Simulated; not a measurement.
# InNH6: a spread of methods and bases, part 2 of 2

Gaussian basis; the settings change from run to run.

**7. wB97/def2-SVPD**

Options: charge -1, multiplicity 2.

in.yaml reads:

```yaml
crystal:
  periodic: [false, false, false]
  atoms:
    - {symbol: N, position_ang: [-0.531182, 0.146143, -0.988818]}
    - {symbol: In, position_ang: [0.616209, -0.177907, 1.086900]}
    - {symbol: H, position_ang: [0.069939, -0.080384, -1.772347]}
    - {symbol: H, position_ang: [-1.352992, -0.444054, -1.042433]}
    - {symbol: H, position_ang: [-0.829021, 1.109327, -1.089543]}
    - {symbol: H, position_ang: [-0.700190, 0.311336, 2.107867]}
    - {symbol: H, position_ang: [0.922654, -1.873102, 0.870029]}
    - {symbol: H, position_ang: [1.896783, 0.951640, 0.772445]}
basis:
  gaussian: {orbitals: def2-SVPD}
total_charge: -1
magnetization: {spin_polarized: true, initial_magnetization: 1}
hamiltonian: {xc: {name: wB97}}
output: {forces: true}
```

Launch:

```bash
$ dft run in.yaml --threads 2 --pin off --events-out ev --progress --plain --max-ram 32768MiB --backend cpu
```

What it wrote:

```text
Functional definition: wB97
  name "wB97"
  cite "Chai & Head-Gordon, J. Chem. Phys. 128, 084106 (2008) doi:10.1063/1.2834918"
  cite "Becke, J. Chem. Phys. 107, 8554 (1997) doi:10.1063/1.475007"
  parameter omega = 0.4/bohr
  parameter cx1 = 1.13116
  parameter cx2 = -2.74915
  parameter cx3 = 12.0900
  parameter cx4 = -5.71642
  parameter css1 = -2.55352
  parameter css2 = 11.8926
  parameter css3 = -26.9452
  parameter css4 = 17.0927
  parameter cos1 = 3.99051
  parameter cos2 = -17.0066
  parameter cos3 = 1.07292
  parameter cos4 = 8.88211
  # The coefficients of nought are those of the uniform gas.
  exchange = spin_sum(e_x_unif_sr(omega)*poly(b97_u_x, 1, cx1, cx2, cx3, cx4)) + exact_x_lr(omega)
  correlation = spin_sum(e_c_pw_same_spin*poly(b97_u_same, 1, css1, css2, css3, css4))
      + integral(e_c_pw_opposite_spin*poly(b97_u_opposite, 1, cos1, cos2, cos3, cos4))
912 factors; their error is unknown
471 factors; integrals over basis functions are off by at most 1.2e-5 eV
mean field evaluation 1: about -6757.9874 eV, gradient 1.2e1 eV
mean field evaluation 2: about -6759.2610 eV, gradient 5.7e0 eV
mean field evaluation 4: about -6759.5147 eV, gradient 9.6e-1 eV
mean field evaluation 8: about -6759.6815 eV, gradient 2.1e-1 eV
mean field evaluation 16: about -6759.6558 eV, gradient 1.7e-2 eV
mean field evaluation 32: about -6759.1577 eV, gradient 2.7e0 eV
mean field -6759.65581279 eV, -248.4127692607 hartree, gradient 4.3e-5 eV, S^2 0.751390; 6 other end points of the search recorded, 0 dependent functions left out
the calculation of the forces begins
reference -6759.65581836 eV, -248.4127694656 hartree; 18, 17 occupied and 82, 83 virtual orbitals, 912 factors
Total energy: -6759.65581836 eV, -248.4127694656 hartree
Atom 0 at    -0.531182     0.146143    -0.988818 Å, force     0.501927    -0.141818     0.907782 eV/Å
Atom 1 at     0.616209    -0.177907     1.086900 Å, force    -0.347173     0.098058    -0.628010 eV/Å
Atom 2 at     0.069939    -0.080384    -1.772347 Å, force     0.406611    -0.154942    -0.573632 eV/Å
Atom 3 at    -1.352992    -0.444054    -1.042433 Å, force    -0.589379    -0.408823    -0.062750 eV/Å
Atom 4 at    -0.829021     1.109327    -1.089543 Å, force    -0.222221     0.678171    -0.095969 eV/Å
Atom 5 at    -0.700190     0.311336     2.107867 Å, force     0.037649    -0.007014     0.178721 eV/Å
Atom 6 at     0.922654    -1.873102     0.870029 Å, force     0.090572    -0.077782     0.138421 eV/Å
Atom 7 at     1.896783     0.951640     0.772445 Å, force     0.122014     0.014149     0.135438 eV/Å
Dipole moment:     0.177678    -0.050152     0.321556 e Å
```

Run time: 22 s. Hardware: 2 threads of AMD EPYC 7R13, shared host.

Largest force 1.047 eV/Å, ⟨S²⟩ 0.751.

**8. LC-wPBE/def2-TZVPD**

Set apart from the defaults: multiplicity 3.

in.yaml: that of step 7 with these lines changed.

```diff
@@ -12,6 +12,4 @@
 basis:
-  gaussian: {orbitals: def2-SVPD}
-total_charge: -1
-magnetization: {spin_polarized: true, initial_magnetization: 1}
-hamiltonian: {xc: {name: wB97}}
-output: {forces: true}
+  gaussian: {orbitals: def2-TZVPD}
+magnetization: {spin_polarized: true, initial_magnetization: 2}
+hamiltonian: {xc: {name: LC-wPBE}}
```

The command is unchanged.

What it wrote:

```text
Functional definition: LC-wPBE
  name "LC-wPBE"
  cite "Vydrov & Scuseria, J. Chem. Phys. 125, 234109 (2006) doi:10.1063/1.2409292"
  cite "Heyd & Scuseria, J. Chem. Phys. 120, 7274 (2004) doi:10.1063/1.1668634"
  cite "Ernzerhof & Perdew, J. Chem. Phys. 109, 3313 (1998) doi:10.1063/1.476928"
  cite "Perdew, Burke & Ernzerhof, Phys. Rev. Lett. 77, 3865 (1996) doi:10.1103/PhysRevLett.77.3865"
  parent pbe
  parameter omega = 0.4/bohr
  exchange = pbe_x_sr(omega) + exact_x_lr(omega)
  correlation = pbe_c
916 factors; their error is unknown
499 factors; integrals over basis functions are off by at most 2.0e-5 eV
mean field evaluation 1: about -6750.7612 eV, gradient 3.5e1 eV
mean field evaluation 2: about -6751.1727 eV, gradient 3.6e1 eV
mean field evaluation 4: about -6756.1725 eV, gradient 1.3e0 eV
mean field evaluation 8: about -6756.2934 eV, gradient 2.9e-1 eV
mean field evaluation 16: about -6756.2940 eV, gradient 7.5e-2 eV
mean field evaluation 32: about -6756.3265 eV, gradient 1.7e-5 eV
mean field -6756.32648591 eV, -248.2904187545 hartree, gradient 1.7e-5 eV, S^2 2.010955; 6 other end points of the search recorded, 0 dependent functions left out
reference -6756.32648592 eV, -248.2904187551 hartree; 18, 16 occupied and 129, 131 virtual orbitals, 916 factors
Total energy: -6756.32648592 eV, -248.2904187551 hartree
```

Run time: 20 s. Hardware: 2 threads of AMD EPYC 7R13, shared host.

⟨S²⟩ 2.011.

**9. PBE-QIDH/def2-SVPD**

Set apart from the defaults: atoms shaken by 0.15 Å, density fitting with def2-universal-jkfit, the search for lower states set to off.

in.yaml reads:

```yaml
crystal:
  periodic: [false, false, false]
  atoms:
    - {symbol: N, position_ang: [-0.589049, 0.332216, -0.952067]}
    - {symbol: In, position_ang: [0.692191, -0.116305, 1.213782]}
    - {symbol: H, position_ang: [-0.078116, 0.186805, -1.845375]}
    - {symbol: H, position_ang: [-1.421648, -0.381480, -1.095047]}
    - {symbol: H, position_ang: [-0.897923, 1.159853, -0.977084]}
    - {symbol: H, position_ang: [-0.513475, 0.173168, 2.096225]}
    - {symbol: H, position_ang: [0.656240, -2.127849, 0.977540]}
    - {symbol: H, position_ang: [1.810347, 0.729500, 0.703513]}
basis:
  gaussian: {orbitals: def2-SVPD, fitting: {mean_field: def2-universal-jkfit}}
hamiltonian: {xc: {name: PBE-QIDH}}
scf: {lower_state_search: off}
output: {forces: true}
```

Launched as before.

What it wrote:

```text
Functional definition: PBE-QIDH
  name "PBE-QIDH"
  cite "Brémond, Sancho-García, Pérez-Jiménez & Adamo, J. Chem. Phys. 141, 031101 (2014) doi:10.1063/1.4890314"
  cite "Perdew, Burke & Ernzerhof, Phys. Rev. Lett. 77, 3865 (1996) doi:10.1103/PhysRevLett.77.3865"
  parameter a = 3^(-1/3)
  parameter c = 1/3
  exchange = (1 - a)*pbe_x + a*exact_x
  correlation = (1 - c)*pbe_c + c*(mp2_os + mp2_ss)
these checks for a lower state are left out or cut short: starts, cluster_reference, orbital_swaps, neighbouring_geometries, increment
403 factors; integrals over basis functions are off by at most 4.5e-1 eV
mean field evaluation 1: about -6742.9260 eV, gradient 3.1e1 eV
mean field evaluation 2: about -6742.9259 eV, gradient 3.1e1 eV
mean field evaluation 4: about -6744.9640 eV, gradient 1.7e0 eV
mean field evaluation 8: about -6744.9732 eV, gradient 1.5e-2 eV
mean field -6744.97320755 eV, -247.8731934703 hartree, gradient 3.3e-6 eV, S^2 0.000000; 0 other end points of the search recorded, 0 dependent functions left out
5 core orbitals not correlated: weight in the atoms' cores, before any rotation towards them, 1.000 or more for the frozen orbitals, at most 0.000 for the correlated occupied ones
reference -6744.97322349 eV, -247.8731940563 hartree; 12, 12 occupied and 83, 83 virtual orbitals, 403 factors
second order -9.86605821 eV of doubles, -0.00000000 eV of singles
the calculation of the forces begins
mean field evaluation 16: about -6744.9732 eV, gradient 3.3e-6 eV
Total energy: -6748.26190956 eV, -247.9940510402 hartree
Atom 0 at    -0.589049     0.332216    -0.952067 Å, force     1.542267   -11.134988    -1.402191 eV/Å
Atom 1 at     0.692191    -0.116305     1.213782 Å, force    -1.034138    -5.012282    -1.432758 eV/Å
Atom 2 at    -0.078116     0.186805    -1.845375 Å, force    -0.096308     0.206798     1.074571 eV/Å
Atom 3 at    -1.421648    -0.381480    -1.095047 Å, force     2.178752     2.234084     0.779915 eV/Å
Atom 4 at    -0.897923     1.159853    -0.977084 Å, force    -3.520381     8.609512    -0.127261 eV/Å
Atom 5 at    -0.513475     0.173168     2.096225 Å, force    -2.886200     0.892289     2.322283 eV/Å
Atom 6 at     0.656240    -2.127849     0.977540 Å, force     0.265642     1.815213     0.129326 eV/Å
Atom 7 at     1.810347     0.729500     0.703513 Å, force     3.550366     2.389373    -1.343885 eV/Å
Dipole moment:    -0.358570     0.501158    -0.668087 e Å
Checks for a lower state left out: starts, cluster_reference, orbital_swaps, neighbouring_geometries, increment
```

Wall time 4 s (2 threads of AMD EPYC 7R13, shared host).

Largest force 11.328 eV/Å, dipole 4.37 D.

**10. All runs side by side**

| level | charge | multiplicity | geometry | functions | energy (eV) | time |
| --- | --- | --- | --- | --- | --- | --- |
| wB97X/def2-TZVPD | 0 | 1 | scaled | 147 | -6757.643 | 30 s |
| B3LYP/STO-3G | 0 | 1 | shaken | 38 | -156257.053 | 1.2 s |
| r2SCAN/ANO-RCC-VTZP | 0 | 1 | relaxed | 182 | -161616.423 | 13 s |
| r2SCAN/def2-mTZVPP | 0 | 1 | relaxed | 90 | -6762.882 | 13 s |
| BCCD(T)/def2-TZVP | 0 | 1 | relaxed | 117 | -6740.931 | 15 s |
| wB97/def2-SVPD | -1 | 2 | relaxed | 100 | -6759.656 | 22 s |
| LC-wPBE/def2-TZVPD | 0 | 3 | relaxed | 147 | -6756.326 | 20 s |
| PBE-QIDH/def2-SVPD | 0 | 1 | shaken | 100 | -6748.262 | 4 s |

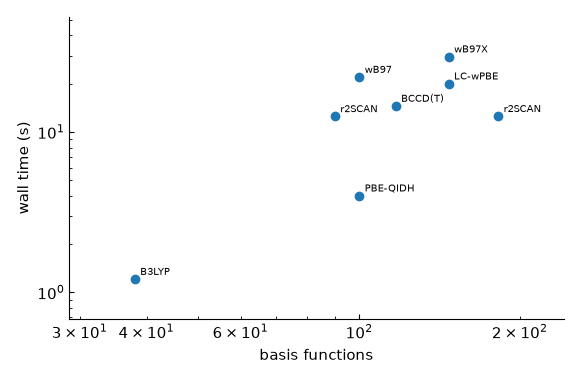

Wall time against the number of basis functions (shared host).

**11. What came out**

This closing draws on all 2 parts.

```
                                         quantity                   value
                                             runs                       8
                                         quickest     B3LYP/STO-3G, 1.2 s
                                          slowest  wB97X/def2-TZVPD, 30 s
spread of total energies, same state and geometry             154875.5 eV
```

wB97X/def2-TZVPD took 24 times as long as B3LYP/STO-3G. The jobs differ in tasks and options as well as level. The totals spread over 154875 eV; they can't be compared across methods or bases. Some of these runs are scalar-relativistic and others not, which shifts the totals of all-electron atoms past neon by eV; core potentials, where a basis has them, take the core out of the total altogether. At the PBE0-D4/def2-TZVP geometry and in the same state, runs without warnings or point charges leave forces up to 0.04 eV/Å (r2SCAN/ANO-RCC-VTZP), against 14.7 eV/Å where the atoms were moved.
